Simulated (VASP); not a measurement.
# LaB6: cell size against the level of theory, part 2 of 3

Which functional gives the lattice of LaB6 as experiment finds it, and is a dearer one worth its cost? The start is a cell from a database of measured crystal structures.

VASP 6.6.1, plane waves and PAW; the level of theory is named at each step.

Still holding for the runs below: This run has no spin polarisation. Its electron count is odd, so without a moment it is a metal by construction.

So far. Step 2 (Relaxation with LDA): It ends with a largest force of 0.004 eV/Å and a pressure of 0.04 GPa. The volume lies -3.8 % from that of the database's start, which holds the thermal and zero-point expansion of its experiment. LDA is known to overbind. The conventional cell has a = 4.103 Å.

**3. Relaxation with PBEsol**

This step: PBEsol; plane waves and PAW (La, B) (VASP 6.6.1).

PBEsol restores the gradient expansion of exchange and is tuned for the cells of solids.

INCAR

```
SYSTEM = LaB6
PREC = Accurate
ENCUT = 520
EDIFF = 1E-06
NELM = 100
ISMEAR = -1
SIGMA = 0.05
LREAL = .FALSE.
ALGO = Normal
GGA = PS
NBANDS = 21
LASPH = .TRUE.
LORBIT = 11
LWAVE = .FALSE.
LCHARG = .FALSE.
KPAR = 8
IBRION = 2
NSW = 60
ISIF = 3
EDIFFG = -0.01
```

POSCAR

```
LaB6
1.0
    4.1570000000      0.0000000000      0.0000000000
    0.0000000000      4.1570000000      0.0000000000
    0.0000000000      0.0000000000      4.1570000000
La B
1 6
Direct
    0.0000000000      0.0000000000      0.0000000000
    0.1975000000      0.5000000000      0.5000000000
    0.5000000000      0.1975000000      0.5000000000
    0.8025000000      0.5000000000      0.5000000000
    0.5000000000      0.8025000000      0.5000000000
    0.5000000000      0.5000000000      0.1975000000
    0.5000000000      0.5000000000      0.8025000000
```

KPOINTS

```
Automatic mesh
0
Gamma
6 6 6
0 0 0
```

PAW data sets: La and B (PBE family, release 64).

On the command line:

```bash
mpirun -np 8 vasp_std
```

Output:

```text
[banner, memory and clock lines left out]
running    8 mpi-ranks, on    1 nodes
 distrk:  each k-point on    1 cores,    8 groups
 distr:  one band on    1 cores,    1 groups

 POSCAR found type information on POSCAR LaB
 POSCAR found :  2 types and       7 ions
 [... a notice as in an earlier step ...]

 [... a notice as in an earlier step ...]

 LDA part: xc-table for (Slater+PW92), standard interpolation
 POSCAR, INCAR and KPOINTS ok, starting setup
 FFT: planning ... GRIDC
 FFT: planning ... GRID_SOFT
 FFT: planning ... GRID
 WAVECAR not read
 entering main loop
       N       E                     dE             d eps       ncg     rms          rms(c)
DAV:   1     0.205013211548E+03    0.20501E+03   -0.11350E+04   880   0.175E+03
DAV:   2    -0.156877552486E+02   -0.22070E+03   -0.19897E+03   996   0.296E+02
DAV:   3    -0.539672631544E+02   -0.38280E+02   -0.34179E+02  1227   0.137E+02
DAV:   4    -0.555231009360E+02   -0.15558E+01   -0.15429E+01  1545   0.302E+01
DAV:   5    -0.555925129382E+02   -0.69412E-01   -0.69232E-01  1316   0.458E+00    0.891E+00
DAV:   6    -0.518128586112E+02    0.37797E+01   -0.94019E+00  1292   0.170E+01    0.454E+00
DAV:   7    -0.515351343998E+02    0.27772E+00   -0.41100E+00  1427   0.102E+01    0.183E+00
DAV:   8    -0.516286429843E+02   -0.93509E-01   -0.18839E+00  1425   0.129E+01    0.134E+00
DAV:   9    -0.515127043264E+02    0.11594E+00   -0.29932E-01  1406   0.423E+00    0.643E-01
DAV:  10    -0.514965253056E+02    0.16179E-01   -0.18577E-01  1454   0.341E+00    0.140E-01
DAV:  11    -0.514970578743E+02   -0.53257E-03   -0.84229E-03  1481   0.671E-01    0.108E-01
DAV:  12    -0.514967015560E+02    0.35632E-03   -0.85801E-04  1419   0.239E-01    0.513E-02
DAV:  13    -0.514965467302E+02    0.15483E-03   -0.77181E-04  1486   0.215E-01    0.109E-02
DAV:  14    -0.514965512174E+02   -0.44872E-05   -0.43824E-05  1390   0.404E-02    0.529E-03
DAV:  15    -0.514965512720E+02   -0.54659E-07   -0.15758E-05  1552   0.341E-02    0.392E-03
DAV:  16    -0.514965512021E+02    0.69891E-07   -0.66826E-07   871   0.730E-03
   1 F= -.51496551E+02 E0= -.51492359E+02  d E =-.514966E+02
 curvature:   0.00 expect dE= 0.000E+00 dE for cont linesearch  0.000E+00
 trial: gam= 0.00000 g(F)=  0.103E+00 g(S)=  0.572E-01 ort = 0.000E+00 (trialstep = 0.100E+01)
 search vector abs. value=  0.160E+00
 bond charge predicted
       N       E                     dE             d eps       ncg     rms          rms(c)
DAV:   1    -0.515484363614E+02   -0.51885E-01   -0.10807E+01  1196   0.240E+01    0.185E+00
DAV:   2    -0.514473416845E+02    0.10109E+00   -0.50169E-01  1331   0.773E+00    0.830E-01
DAV:   3    -0.514279042478E+02    0.19437E-01   -0.11754E-01  1340   0.293E+00    0.194E-01
DAV:   4    -0.514279834073E+02   -0.79160E-04   -0.39581E-02  1405   0.188E+00    0.178E-01
DAV:   5    -0.514264882404E+02    0.14952E-02   -0.10773E-02  1485   0.102E+00    0.616E-02
DAV:   6    -0.514265778780E+02   -0.89638E-04   -0.72967E-04  1199   0.167E-01    0.646E-02
DAV:   7    -0.514266036153E+02   -0.25737E-04   -0.14493E-04  1360   0.101E-01    0.390E-02
DAV:   8    -0.514266350399E+02   -0.31425E-04   -0.46446E-04  1391   0.209E-01    0.199E-02
DAV:   9    -0.514266175301E+02    0.17510E-04   -0.46931E-05  1425   0.583E-02    0.107E-02
DAV:  10    -0.514266133855E+02    0.41446E-05   -0.12144E-05  1398   0.203E-02    0.488E-03
DAV:  11    -0.514266122360E+02    0.11495E-05   -0.62294E-06  1374   0.204E-02    0.789E-04
DAV:  12    -0.514266122406E+02   -0.45964E-08   -0.31049E-07   576   0.451E-03
   2 F= -.51426612E+02 E0= -.51421053E+02  d E =0.699390E-01
[...]
3 F= -.51525464E+02 E0= -.51520780E+02  d E =-.289132E-01
[...]
4 F= -.51525465E+02 E0= -.51520770E+02  d E =-.289136E-01
[...]
5 F= -.51526912E+02 E0= -.51522461E+02  d E =-.144745E-02
 trial-energy change:   -0.001447  1 .order   -0.001405   -0.006708    0.003899
 step:   0.5570(harm=  0.5521)  dis= 0.00185  next Energy=   -51.527616 (dE=-0.215E-02)
 bond charge predicted
       N       E                     dE             d eps       ncg     rms          rms(c)
DAV:   1    -0.515287758435E+02   -0.18641E-02   -0.47939E-02  1218   0.187E+00    0.174E-01
DAV:   2    -0.515277886827E+02    0.98716E-03   -0.36913E-03  1430   0.723E-01    0.654E-02
DAV:   3    -0.515276165892E+02    0.17209E-03   -0.65291E-04  1343   0.204E-01    0.130E-02
DAV:   4    -0.515276125823E+02    0.40069E-05   -0.67119E-05  1572   0.586E-02    0.752E-03
DAV:   5    -0.515276119535E+02    0.62880E-06   -0.47901E-06  1288   0.141E-02
   6 F= -.51527612E+02 E0= -.51523072E+02  d E =-.214713E-02
 curvature:  -0.29 expect dE=-0.737E-05 dE for cont linesearch -0.446E-07
 trial: gam=-0.00726 g(F)=  0.194E-04 g(S)=  0.581E-05 ort =-0.352E-04 (trialstep = 0.810E+00)
 search vector abs. value=  0.261E-04
 reached required accuracy - stopping structural energy minimisation
```

Run time: 32 s. Hardware: 8 MPI ranks of Intel Xeon Platinum 8488C (Sapphire Rapids), shared host; peak memory 1.7 GiB; 3.8 min of CPU time.

OUTCAR, selected parts (step 3):

```text
The static configuration has the point symmetry O_h .

 Found     20 irreducible k-points:

   NELECT =      29.0000    total number of electrons

 E-fermi :   8.6438

 k-point     1 :       0.0000    0.0000    0.0000
  band No.  band energies     occupation
    ...
     10       1.6749      2.00000
     11       1.6749      2.00000
     12       6.7689      2.00000
     13       6.7689      2.00000
     14       6.7689      2.00000
     15       8.8629      0.02467
     16       8.8629      0.02467
     17       8.8629      0.02467
     18      10.1525      0.00000
     19      10.1525      0.00000
    ...

 k-point     2 :       0.1667    0.0000    0.0000
  band No.  band energies     occupation
    ...
     11       3.0153      2.00000
     12       6.1207      2.00000
     13       6.1207      2.00000
     14       6.8588      2.00000
     15       7.7868      2.00000
     16       9.6031      0.00000
     17       9.6031      0.00000
     18      10.2545      0.00000
     19      10.6500      0.00000
     20      10.6807      0.00000
    ...

  Total        0.0167566      0.0167566      0.0167566     -0.0000000      0.0000000      0.0000000
  in kB        0.3809662      0.3809662      0.3809662     -0.0000000      0.0000000      0.0000000
  external PRESSURE =       0.3809662 kB  Pullay stress =       0.0000000 kB

  energy-cutoff  :      520.00
  volume of cell :       70.47
      direct lattice vectors                 reciprocal lattice vectors
     4.130505654 -0.000000000  0.000000000     0.242101109  0.000000000  0.000000000
    -0.000000000  4.130505654 -0.000000000     0.000000000  0.242101109  0.000000000
    -0.000000000 -0.000000000  4.130505654    -0.000000000  0.000000000  0.242101109

 POSITION                                       TOTAL-FORCE (eV/Angst)
 -----------------------------------------------------------------------------------
      0.00000      0.00000      0.00000         0.000000     -0.000000      0.000000
      0.82418      2.06525      2.06525        -0.008184     -0.000000     -0.000000
      2.06525      0.82418      2.06525         0.000000     -0.008184      0.000000
      3.30633      2.06525      2.06525         0.008184     -0.000000      0.000000
      2.06525      3.30633      2.06525        -0.000000      0.008184     -0.000000
      2.06525      2.06525      0.82418         0.000000     -0.000000     -0.008184
      2.06525      2.06525      3.30633        -0.000000     -0.000000      0.008184
 -----------------------------------------------------------------------------------
    total drift:                                0.000000     -0.000000     -0.000000

  FREE ENERGIE OF THE ION-ELECTRON SYSTEM (eV)
  ---------------------------------------------------
  free  energy   TOTEN  =       -51.5276119535 eV

  energy  without entropy=      -51.5185318752  energy(sigma->0) =      -51.52307191

 total charge
# of ion       s       p       d       f       tot
--------------------------------------------------
    1        2.006   5.641   0.650   0.228   8.526
    2        0.696   1.375   0.000   0.000   2.072
    3        0.696   1.375   0.000   0.000   2.072
    4        0.696   1.375   0.000   0.000   2.072
    5        0.696   1.375   0.000   0.000   2.072
    6        0.696   1.375   0.000   0.000   2.072
    7        0.696   1.375   0.000   0.000   2.072
--------------------------------------------------
tot          6.185  13.892   0.650   0.228  20.955

[... 8 parts as in an earlier step ...]

[... 5 further parts left out ...]
```

The PAW data sets were made with PBE, which is usual practice but a small mismatch for other functionals.

Relaxation path:

```tsv
step	energy less that of the first step (eV)	largest force (eV/Å)	pressure (GPa)	volume (Å³)
1	0.0000	0.5972	-3.71	71.84
2	0.0699	1.4392	4.38	69.39
3	-0.0289	0.0894	-1.12	70.95
4	-0.0289	0.1039	-1.07	70.94
5	-0.0304	0.0485	0.67	70.21
6	-0.0311	0.0082	0.04	70.47
```

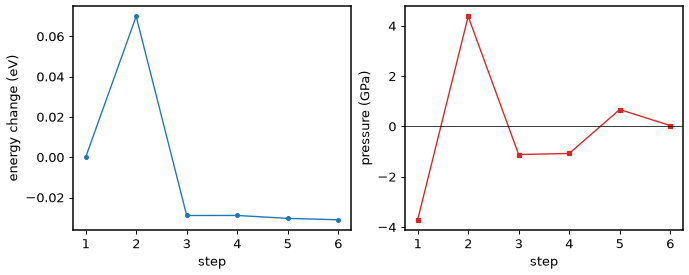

Energy and pressure along the relaxation.

```tsv
conventional cell, symmetrised	before	after	change
a (Å)	4.157	4.131	-0.6 %
b (Å)	4.157	4.131	-0.6 %
c (Å)	4.157	4.131	-0.6 %
volume (Å³/atom)	10.26	10.07	-1.9 %
```

The relaxed structure:

```xyz
7
Lattice="4.1305 0.0000 0.0000 0.0000 4.1305 0.0000 0.0000 0.0000 4.1305" Properties=species:S:1:pos:R:3 pbc="T T T"
La    0.0000    0.0000    0.0000
B     0.8242    2.0653    2.0653
B     2.0653    0.8242    2.0653
B     3.3063    2.0653    2.0653
B     2.0653    3.3063    2.0653
B     2.0653    2.0653    0.8242
B     2.0653    2.0653    3.3063
```

This step gave:

* free energy (TOTEN): -51.5276 eV
* energy at zero smearing: -51.5231 eV
* Fermi energy: 8.644 eV
* pressure: 0.03810 GPa
* SCF cycles over all ionic steps: 52

It ends at 10.07 Å³/atom, -1.9 % from the start, with 0.04 GPa left. The conventional cell has a = 4.131 Å.

**4. Relaxation with PBE**

This step: PBE; plane waves and PAW (La, B) (VASP 6.6.1).

PBE, the usual starting point, adds the gradient of the density.

INCAR: that of step 3 with these lines changed.

```diff
@@ -9,3 +9,3 @@
 ALGO = Normal
-GGA = PS
+GGA = PE
 NBANDS = 21
```

POSCAR is that of step 3.

KPOINTS is that of step 3.

On the command line:

```bash
mpirun -np 8 vasp_std
```

Output:

```text
[banner, memory and clock lines left out]
running    8 mpi-ranks, on    1 nodes
[...]
[... a notice as in an earlier step ...]

 LDA part: xc-table for (Slater+PW92), standard interpolation
 POSCAR, INCAR and KPOINTS ok, starting setup
[...]
entering main loop
       N       E                     dE             d eps       ncg     rms          rms(c)
DAV:   1     0.207116467599E+03    0.20712E+03   -0.11385E+04   896   0.175E+03
DAV:   2    -0.131636861120E+02   -0.22028E+03   -0.19850E+03   986   0.296E+02
DAV:   3    -0.516979795643E+02   -0.38534E+02   -0.34881E+02  1232   0.137E+02
DAV:   4    -0.532813800183E+02   -0.15834E+01   -0.15596E+01  1537   0.301E+01
[...]
DAV:  13    -0.490293520548E+02    0.31621E-03   -0.20215E-03  1504   0.392E-01    0.579E-03
DAV:  14    -0.490293585191E+02   -0.64643E-05   -0.78875E-05  1294   0.678E-02    0.317E-03
DAV:  15    -0.490293585802E+02   -0.61139E-07   -0.38011E-06  1295   0.145E-02
   1 F= -.49029359E+02 E0= -.49025116E+02  d E =-.490294E+02
[...]
DAV:   7    -0.489748963369E+02    0.21007E-05   -0.26689E-05  1414   0.377E-02    0.311E-03
DAV:   8    -0.489748971314E+02   -0.79448E-06   -0.19472E-06  1260   0.103E-02
   2 F= -.48974897E+02 E0= -.48969266E+02  d E =0.544614E-01
 trial-energy change:    0.054461  1 .order    0.054841   -0.100672    0.210354
 step:   0.3253(harm=  0.3237)  dis= 0.00915  next Energy=   -49.045745 (dE=-0.164E-01)
[...]
N       E                     dE             d eps       ncg     rms          rms(c)
DAV:   1    -0.490542124370E+02   -0.79316E-01   -0.34712E+00   978   0.103E+01    0.679E-01
DAV:   2    -0.490512195302E+02    0.29929E-02   -0.16429E-01  1386   0.341E+00    0.373E-01
DAV:   3    -0.490458422209E+02    0.53773E-02   -0.36011E-02  1299   0.100E+00    0.771E-02
DAV:   4    -0.490457826929E+02    0.59528E-04   -0.53776E-03  1425   0.560E-01    0.700E-02
DAV:   5    -0.490456929277E+02    0.89765E-04   -0.70332E-04  1377   0.173E-01    0.140E-02
DAV:   6    -0.490456867674E+02    0.61603E-05   -0.65940E-05  1134   0.542E-02    0.723E-03
DAV:   7    -0.490456858146E+02    0.95281E-06   -0.75664E-06  1261   0.195E-02
   3 F= -.49045686E+02 E0= -.49040995E+02  d E =-.163272E-01
[...]
reached required accuracy - stopping structural energy minimisation
```

Elapsed: 19 s, on 8 MPI ranks; peak memory 1.6 GiB; 2.1 min of CPU time.

From OUTCAR (step 4):

```text
  Total        0.0126448      0.0126448      0.0126448      0.0000000      0.0000000      0.0000000
  in kB        0.2826480      0.2826480      0.2826480      0.0000000      0.0000000      0.0000000
  external PRESSURE =       0.2826480 kB  Pullay stress =       0.0000000 kB

 POSITION                                       TOTAL-FORCE (eV/Angst)
 -----------------------------------------------------------------------------------
      0.00000      0.00000      0.00000         0.000000      0.000000      0.000000
      0.82950      2.07696      2.07696         0.001237     -0.000000      0.000000
      2.07696      0.82950      2.07696         0.000000      0.001237     -0.000000
      3.32443      2.07696      2.07696        -0.001237      0.000000     -0.000000
      2.07696      3.32443      2.07696         0.000000     -0.001237      0.000000
      2.07696      2.07696      0.82950         0.000000     -0.000000      0.001237
      2.07696      2.07696      3.32443         0.000000      0.000000     -0.001237
 -----------------------------------------------------------------------------------
    total drift:                                0.000000      0.000000     -0.000000

  FREE ENERGIE OF THE ION-ELECTRON SYSTEM (eV)
  ---------------------------------------------------
  free  energy   TOTEN  =       -49.0456858146 eV

  energy  without entropy=      -49.0363047922  energy(sigma->0) =      -49.04099530

[... 2 parts as in an earlier step ...]

[... 2 further parts left out ...]
[key lines of the parts left out:]
E-fermi :   8.6029
```

Relaxation path:

```tsv
step	energy less that of the first step (eV)	largest force (eV/Å)	pressure (GPa)	volume (Å³)
1	0.0000	0.5831	-0.74	71.84
2	0.0545	1.2082	2.12	71.35
3	-0.0163	0.0012	0.03	71.68
```

```tsv
conventional cell, symmetrised	before	after	change
a (Å)	4.157	4.154	-0.1 %
b (Å)	4.157	4.154	-0.1 %
c (Å)	4.157	4.154	-0.1 %
volume (Å³/atom)	10.26	10.24	-0.2 %
```

Final coordinates:

```xyz
7
Lattice="4.1539 0.0000 0.0000 0.0000 4.1539 0.0000 0.0000 0.0000 4.1539" Properties=species:S:1:pos:R:3 pbc="T T T"
La    0.0000    0.0000    0.0000
B     0.8295    2.0770    2.0770
B     2.0770    0.8295    2.0770
B     3.3244    2.0770    2.0770
B     2.0770    3.3244    2.0770
B     2.0770    2.0770    0.8295
B     2.0770    2.0770    3.3244
```

It ends at 10.24 Å³/atom, -0.2 % from the start, with 0.03 GPa left. The conventional cell has a = 4.154 Å.

**5. Relaxation with r2SCAN**

This step: r2SCAN; plane waves and PAW (La, B) (VASP 6.6.1).

r2SCAN adds the kinetic-energy density, costs more than a GGA and is run with LASPH.

INCAR: that of step 4 with these lines changed.

```diff
@@ -9,5 +9,5 @@
 ALGO = Normal
-GGA = PE
+METAGGA = R2SCAN
+LASPH = .TRUE.
 NBANDS = 21
-LASPH = .TRUE.
 LORBIT = 11
```

POSCAR is that of step 4.

KPOINTS is that of step 4.

On the command line:

```bash
mpirun -np 8 vasp_std
```

Output:

```text
[banner, memory and clock lines left out]
running    8 mpi-ranks, on    1 nodes
[...]
[... a notice as in an earlier step ...]

 [... a notice as in an earlier step ...]

 LDA part: xc-table for (None), standard interpolation
 POSCAR, INCAR and KPOINTS ok, starting setup
[...]
entering main loop
       N       E                     dE             d eps       ncg     rms          rms(c)
DAV:   1     0.181115476259E+03    0.18112E+03   -0.11768E+04   896   0.180E+03
DAV:   2    -0.504522693519E+02   -0.23157E+03   -0.21150E+03  1018   0.308E+02
DAV:   3    -0.860383306892E+02   -0.35586E+02   -0.31752E+02  1218   0.142E+02
DAV:   4    -0.875956915332E+02   -0.15574E+01   -0.15409E+01  1574   0.299E+01
[...]
DAV:  17    -0.781937878049E+02    0.40876E-04   -0.11680E-05  1396   0.213E-02    0.665E-02
DAV:  18    -0.781937750160E+02    0.12789E-04   -0.20326E-06   990   0.743E-03    0.675E-02
DAV:  19    -0.781937758785E+02   -0.86250E-06   -0.80623E-08   595   0.248E-03
[...]
2 F= -.78118986E+02 E0= -.78113370E+02  d E =0.747896E-01
 trial-energy change:    0.074790  1 .order    0.075826   -0.129030    0.280682
 step:   0.3182(harm=  0.3149)  dis= 0.00995  next Energy=   -78.214339 (dE=-0.206E-01)
[...]
N       E                     dE             d eps       ncg     rms          rms(c)
DAV:   1    -0.782195456364E+02   -0.10056E+00   -0.43818E+00   991   0.123E+01    0.780E-01
DAV:   2    -0.782211611597E+02   -0.16155E-02   -0.20412E-01  1362   0.389E+00    0.443E-01
DAV:   3    -0.782146212009E+02    0.65400E-02   -0.51678E-02  1366   0.143E+00    0.976E-02
DAV:   4    -0.782142112834E+02    0.40992E-03   -0.86856E-03  1407   0.752E-01    0.862E-02
DAV:   5    -0.782141022269E+02    0.10906E-03   -0.83756E-04  1356   0.208E-01    0.126E-02
DAV:   6    -0.782141018749E+02    0.35206E-06   -0.67200E-05  1422   0.585E-02    0.772E-03
DAV:   7    -0.782141003148E+02    0.15600E-05   -0.10810E-05  1444   0.229E-02    0.394E-03
DAV:   8    -0.782140990942E+02    0.12206E-05   -0.15124E-06  1007   0.103E-02    0.103E-03
DAV:   9    -0.782140991070E+02   -0.12711E-07   -0.19806E-07   535   0.681E-03
   3 F= -.78214099E+02 E0= -.78209541E+02  d E =-.203232E-01
[...]
reached required accuracy - stopping structural energy minimisation
```

The job ended after 50 s (8 MPI ranks; peak memory 1.7 GiB; 6 min of CPU time).

Parts of OUTCAR (step 5):

```text
  Total        0.0361287      0.0361287      0.0361287      0.0000000      0.0000000      0.0000000
  in kB        0.8089566      0.8089566      0.8089566      0.0000000      0.0000000      0.0000000
  external PRESSURE =       0.8089566 kB  Pullay stress =       0.0000000 kB

 POSITION                                       TOTAL-FORCE (eV/Angst)
 -----------------------------------------------------------------------------------
      0.00000      0.00000      4.15157        -0.000000     -0.000000     -0.000000
      0.82979      2.07579      2.07579         0.003140     -0.000000     -0.000000
      2.07579      0.82979      2.07579        -0.000000      0.003140     -0.000000
      3.32178      2.07579      2.07579        -0.003140     -0.000000     -0.000000
      2.07579      3.32178      2.07579         0.000000     -0.003140     -0.000000
      2.07579      2.07579      0.82979        -0.000000     -0.000000      0.003140
      2.07579      2.07579      3.32178        -0.000000     -0.000000     -0.003140
 -----------------------------------------------------------------------------------
    total drift:                               -0.000000      0.000000     -0.000000

  FREE ENERGIE OF THE ION-ELECTRON SYSTEM (eV)
  ---------------------------------------------------
  free  energy   TOTEN  =       -78.2140991070 eV

  energy  without entropy=      -78.2049822595  energy(sigma->0) =      -78.20954068

[... 2 parts as in an earlier step ...]

[... 2 further parts left out ...]
[key lines of the parts left out:]
E-fermi :   8.8282
```

The steps of the relaxation:

```tsv
step	energy less that of the first step (eV)	largest force (eV/Å)	pressure (GPa)	volume (Å³)
1	0.0000	0.6484	-1.33	71.84
2	0.0748	1.4033	3.17	70.95
3	-0.0203	0.0031	0.08	71.55
```

```tsv
conventional cell, symmetrised	before	after	change
a (Å)	4.157	4.152	-0.1 %
b (Å)	4.157	4.152	-0.1 %
c (Å)	4.157	4.152	-0.1 %
volume (Å³/atom)	10.26	10.22	-0.4 %
```

The relaxed structure:

```xyz
7
Lattice="4.1516 0.0000 0.0000 0.0000 4.1516 0.0000 0.0000 0.0000 4.1516" Properties=species:S:1:pos:R:3 pbc="T T T"
La    0.0000    0.0000    0.0000
B     0.8298    2.0758    2.0758
B     2.0758    0.8298    2.0758
B     3.3218    2.0758    2.0758
B     2.0758    3.3218    2.0758
B     2.0758    2.0758    0.8298
B     2.0758    2.0758    3.3218
```

It ends at 10.22 Å³/atom, -0.4 % from the start, with 0.08 GPa left. The conventional cell has a = 4.152 Å.

(Part 2 of 3 ends here.)

[Lines on the potential files, build, host, timing and source positions are cut from VASP's logs without a mark.]

[Logs are printed without paths, hosts, clocks, repeated set-up lines and the standing remarks that a program may print on its own settings, such as how far it seeks lower states.]

[Hosts, paths, dates, database ids (printed as entryN), source tags and the programs' standing remarks are cut or masked in the printed files.]

[A measured line is paired with the nearest computed mode of its activity, which favours agreement.]

[In band tables of VASP the shares of atoms and orbitals are scaled to a sum of 1 inside the atoms' spheres.]
